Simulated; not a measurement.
# NdSi3Rh: what the fields show

```
CELL_PARAMETERS angstrom
4.22786 0.00000 0.00000
0.00000 4.22786 0.00000
0.00000 0.00000 9.80944
ATOMIC_POSITIONS crystal
Nd 0.00000 0.00000 0.99992
Nd 0.50000 0.50000 0.49992
Rh 0.00000 0.00000 0.65448
Rh 0.50000 0.50000 0.15448
Si 0.00000 0.50000 0.26304
Si 0.50000 0.00000 0.76304
Si 0.50000 0.00000 0.26304
Si 0.00000 0.50000 0.76304
Si 0.00000 0.00000 0.41352
Si 0.50000 0.50000 0.91352
```

Space group I4mm; a structure from a database of computed crystals, not necessarily the ambient phase; the SCF solution may not be the lowest one; no Hubbard U on the f states and no spin–orbit coupling; spin-polarised.

These are results of an electronic-structure code, Kohn-Sham DFT of a periodic cell, PBE, built-in PAW, not measurements.

In a PAW calculation such maps are meaningful between the atoms, not at the nuclei.

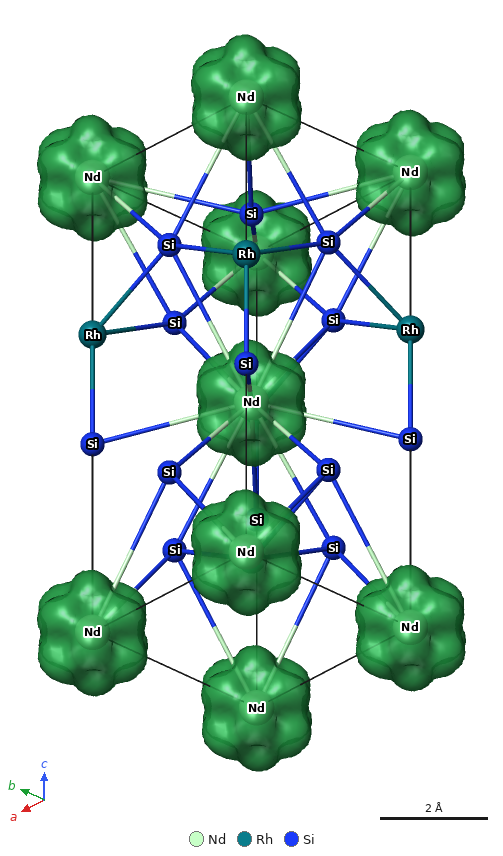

Figure 1. Isosurface of the spin density at +0.05 e/Å³ (green), seen at an oblique angle. Sticks mark near contacts.

Where is the spin, and how is it ordered?

The spin density sits on Nd: +3.2 μB (×2) in one cell of 10 atoms: parallel moments, as they must be, since the calculation's own cell holds one magnetic site. The cell of the calculation (5 atoms) carries 3.2 μB of net spin moment.

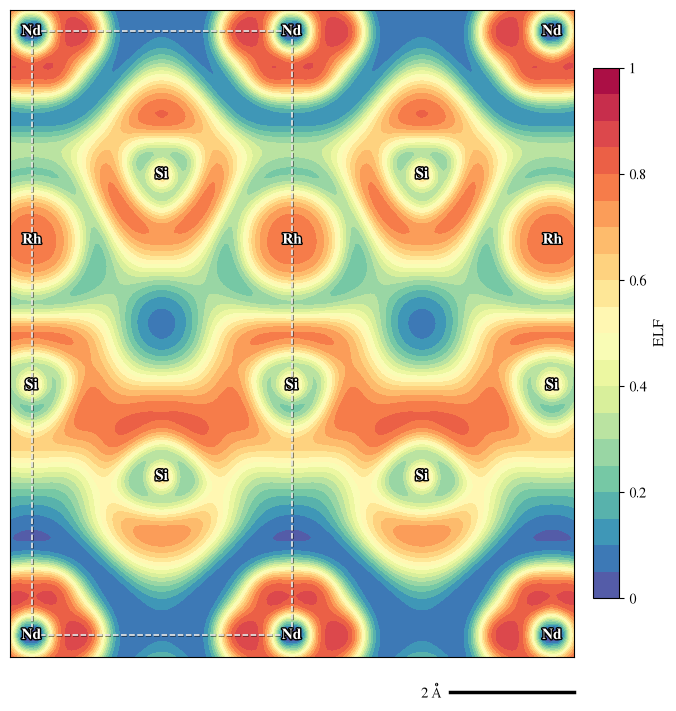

Figure 2. Electron localisation function on the (010) plane of the conventional cell.

What does the map show?

The section cuts through Nd, Rh and Si sites. Si–Rh (2.36 Å): the ELF peaks at about 0.75 in the valence shell of Si, 0.8 Å from its nucleus, and is about 0.40 at the midpoint. Nd–Si (3.34 Å): the ELF peaks at about 0.65 in the valence shell of Si, 1.0 Å from its nucleus, and drops to about 0.10 between the two atoms. The features right at Nd and Rh lie inside the PAW spheres, where the map follows smoothed inner orbitals and isn't to be read closely.

Time and hardware: the PBE single point behind this (5 atoms in its input) took 4 min of wall time on 2 threads of Intel Xeon at 2.7 GHz, with a peak memory of 1.8 GiB. Command: `dft run input.yaml --threads 2 --pin off --max-ram 5120MiB --backend cpu --events-out ev --progress --plain --runs-dir out`. The host was shared, so the time is rough. The program was a development build.
